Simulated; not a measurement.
**A series of single points on MoS2**

System: MoS2 (R3m, 3 atoms in the cell).
Method: Kohn-Sham DFT of a periodic cell, PBE, all-electron LAPW, scalar-relativistic, no spin polarisation.

The 7 runs differ only in the geometry, by an even scaling of the cell at fixed fractional positions. The structure derives from an entry of the Crystallography Open Database.

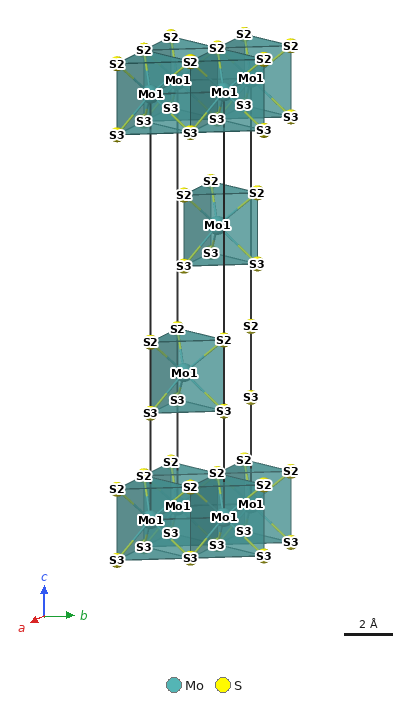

Figure 1. The structure of run 4 (polyhedral view of the cell 3 times as large as that of the calculation, set on its symmetry axes, seen slightly off an axis; polyhedra are completed across the faces of the cell; atoms are numbered from 1 in the order of the input). An atom can appear more than once, as a periodic image.

### Input of run 4
```yaml
crystal:
  lattice:
    - [1.58, 0.9122134253, 6.15]
    - [-1.58, 0.9122134253, 6.15]
    - [0.0, -1.8244268506, 6.15]
  atoms:
    - { symbol: Mo, position: [0.0, 0.0, 0.0] }
    - { symbol: S, position: [0.417, 0.417, 0.417] }
    - { symbol: S, position: [0.25, 0.25, 0.25] }
kpoints:
  mp_grid: { grid: [10, 10, 10] }
scf:
  occupations: { method: fermi_dirac, width: 0.05 }
hamiltonian:
  xc: pbe
  pseudopotentials: { kind: all_electron, lapw: { basis_error: 0.001 } }
output:
  forces: true
  stress: true
  eigenvalues: true
```

Command:
```bash
dft run input.yaml --threads 2 --pin off --max-ram 6144MiB --backend cpu --events-out ev --progress --plain --runs-dir out
```

Lattice vectors (Å) and fractional positions of run 4:
```
   1.580000    0.912213    6.150000
  -1.580000    0.912213    6.150000
   0.000000   -1.824427    6.150000
Mo  0.000000  0.000000  0.000000
S   0.417000  0.417000  0.417000
S   0.250000  0.250000  0.250000
```

Run 6 differs from it as follows:
```diff
-    - [1.58, 0.9122134253, 6.15]
-    - [-1.58, 0.9122134253, 6.15]
-    - [0.0, -1.8244268506, 6.15]
+    - [1.600791858, 0.9242176101, 6.2309303335]
+    - [-1.600791858, 0.9242176101, 6.2309303335]
+    - [0.0, -1.8484352203, 6.2309303335]
```

### Results, with one run withheld

| run | volume per atom (Å³) | free energy per atom, from the lowest run given (meV) | pressure (GPa) | gap on the mesh (eV) |
| --- | --- | --- | --- | --- |
| 1 | 16.664 | 80.46 | 16.96 | 0.90 |
| 2 | 17.019 | 47.75 | 12.69 | 0.92 |
| 3 | 17.373 | 24.02 | 8.84 | 0.94 |
| 4 | 17.728 | 8.37 | 5.37 | 0.96 |
| 5 | 18.083 | 0.00 | 2.25 | 0.97 |
| 6 | 18.437 | ? | ? | ? |
| 7 | 18.792 | 2.28 | −3.09 | 0.99 |

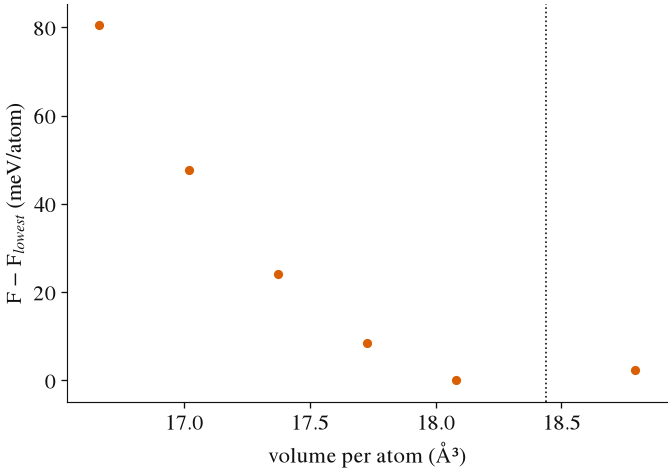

Figure 2. Free energy per atom of the runs given; the dotted line marks run 6.

Estimate the energy of run 6 from the others.

A cubic polynomial in V^(−2/3) (the Birch–Murnaghan form), fitted to the 6 runs given, misses them by at most 0.02 meV per atom. With x = V^(−2/3) − 0.14787 Å⁻², it reads F = 13.699 + 7468.7 x + 8.9585e+05 x² + 1.0905e+06 x³ (meV per atom). At run 6 it gives −1.82 meV per atom, and the run itself gives −1.81. The slope of the fit gives a pressure −dF/dV of −0.56 GPa there, and the run prints −0.56 GPa. The fit has its minimum at 18.363 Å³ per atom, where V d²F/dV² gives 141 GPa. Cell shape and fractional positions are held, so this is the stiffness under even scaling; the relaxed bulk modulus wasn't computed and can be far lower in a crystal of layers, chains or molecules like this one. The gap on the mesh goes, without turning, from 0.90 eV in run 1 to 0.99 eV in run 7; run 6 has 0.98 eV. These are gaps of this functional on this mesh, which can miss the band edges; they aren't the measured gap.

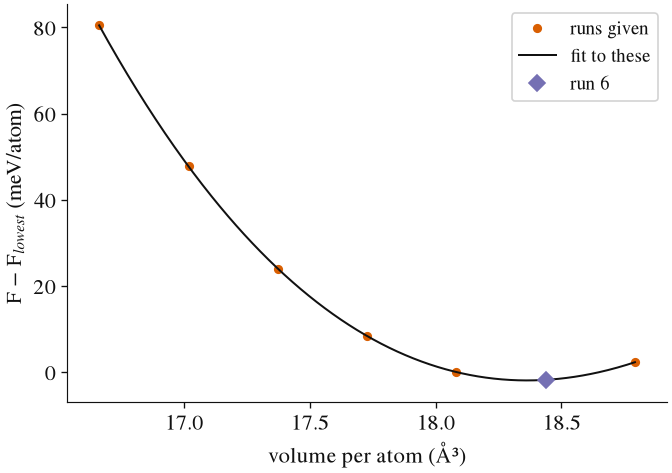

Figure 3. The fit and the withheld run.

### Output, shortened to warnings, some set-up lines, iterations and results (run 6)
```
Basis set: ecut = 259.0915808532432 eV, 527 PW (Γ), FFT grids on a1−a3, a2−a3, a3, exchange–correlation at level 2
Symmetry: 6 space group operations
k-points: 116 of 1000 (time reversal used)
Initial density: superposition of atomic densities (chi_scale 0.1, normalization cell, long waves kept (reshape's long-wave potential 0.17 eV rms))
[...]
SCF iter   1: F=—  HF=-131907.303937 eV  |F-HF|=—  |Δ(HF+E_count)|=         —  Δρ=6.51e-2  dr2=3.41e0  ethr=5.87e-3  ⟨swp⟩=2.0  Hψ=26870  notcnv=0
SCF iter   2: F=—  HF=-131906.590009 eV  |F-HF|=—  |Δ(HF+E_count)|=   7.14e-1  Δρ=4.19e-2  dr2=3.74e0  ethr=5.87e-3  ⟨swp⟩=3.0  Hψ=12085  notcnv=0
SCF iter   3: F=—  HF=-131905.902801 eV  |F-HF|=—  |Δ(HF+E_count)|=   6.87e-1  Δρ=1.86e-2  dr2=2.60e-1  ethr=4.49e-4  ⟨swp⟩=2.0  Hψ=18996  notcnv=0
SCF iter   4: F=—  HF=-131905.850121 eV  |F-HF|=—  |Δ(HF+E_count)|=         —  Δρ=6.15e-3  dr2=6.67e-2  ethr=4.48e-4  ⟨swp⟩=3.0  Hψ=11775  notcnv=0
SCF iter   5: F=—  HF=-131905.834568 eV  |F-HF|=—  |Δ(HF+E_count)|=   1.56e-2  Δρ=2.56e-3  dr2=7.92e-3  ethr=1.15e-4  ⟨swp⟩=2.0  Hψ=12063  notcnv=0
SCF iter   6: F=—  HF=-131905.833948 eV  |F-HF|=—  |Δ(HF+E_count)|=   6.20e-4  Δρ=1.39e-3  dr2=2.28e-3  ethr=1.36e-5  ⟨swp⟩=2.0  Hψ=11368  notcnv=0
SCF iter   7: F=—  HF=-131905.833616 eV  |F-HF|=—  |Δ(HF+E_count)|=   3.32e-4  Δρ=1.27e-4  dr2=2.24e-5  ethr=3.93e-6  ⟨swp⟩=2.0  Hψ=11379  notcnv=0
SCF iter   8: F=—  HF=-131905.833643 eV  |F-HF|=—  |Δ(HF+E_count)|=   2.72e-5  Δρ=1.10e-4  dr2=1.80e-5  ethr=3.85e-8  ⟨swp⟩=3.0  Hψ=12260  notcnv=0
SCF iter   9: F=—  HF=-131905.833643 eV  |F-HF|=—  |Δ(HF+E_count)|=   2.44e-7  Δρ=3.14e-5  dr2=1.24e-6  ethr=3.10e-8  ⟨swp⟩=2.9  Hψ=11522  notcnv=0
SCF iter  10: F=-131905.833644 eV  HF=-131905.833644 eV  |F-HF|=1.86e-8  |Δ(HF+E_count)|=   5.89e-7  Δρ=6.94e-6  dr2=3.14e-8  ethr=2.14e-9  ⟨swp⟩=3.0  Hψ=12007  notcnv=0
SCF 1 converged in 10 iterations: F = -131905.833644 eV  dr2 = 3.14e-8
SCF converged after 10 iterations
Free energy (F): -131905.833644 eV
Harris-Foulkes:  -131905.833644 eV  (|F-HF|=1.86e-8)
Internal energy: -131905.833643 eV  (E = F + TS)
E sigma→0 (E₀):  -131905.833643 eV
Entropy (-TS):   -0.000001 eV (-0.000 meV/atom)
Fermi energy:    12.119855 eV
--- Per-component energies (eV) ---
  E_band       = -6835.369611
  E_kinetic    = 135999.170298
  E_xc         = -4767.048468
  E_electrostatic = -263137.955473  (all electrons and nuclei)
  E_smearing   = -0.000001  (= −TS)
  E_closure    = 0.000000  (closes the sum)
  E_atoms      = -131884.088107  (free atoms, spherical and without spin; not in F)
  Σ components = -131905.833644   (vs F -131905.833644, Δ=0.00e0)
  Basis errors (estimates in eV, not in F): energy 4.7e-4 per atom: plane waves 4.3e-4 (2.4e-4 summed), levels above the bands 5.3e-62, relativity 3.6e-8, radial functions 4.4e-5, core shells 2.4e-7; eigenvalues (radial functions only) 2.2e-6; not estimated: angular momenta, meshes, grids; target …
--- Forces (eV/Å), atoms counted from 1 ---
  atom   1  Mo     0.00000000    -0.00000000     0.07920047
  atom   2  S     -0.00000000     0.00000000    -0.19673415
  atom   3  S     -0.00000000    -0.00000000     0.11748929
  max |Σ_I F_I| component: 4.44e-5 eV/Å
--- Stress (GPa, compression-positive) ---
       -1.133128       0.000000       0.000000
        0.000000      -1.133128      -0.000000
        0.000000      -0.000000       0.588738
  P = ⅓ Tr σ = -0.5592 GPa (-5.592 kbar)
```

Cost: 7 timed runs behind this (PBE single point; inputs of 3 atoms) needed 59 to 63 s of wall time each (median 61 s), on 2 threads of Arm Neoverse V1. The hosts were shared, and the program was a development build.
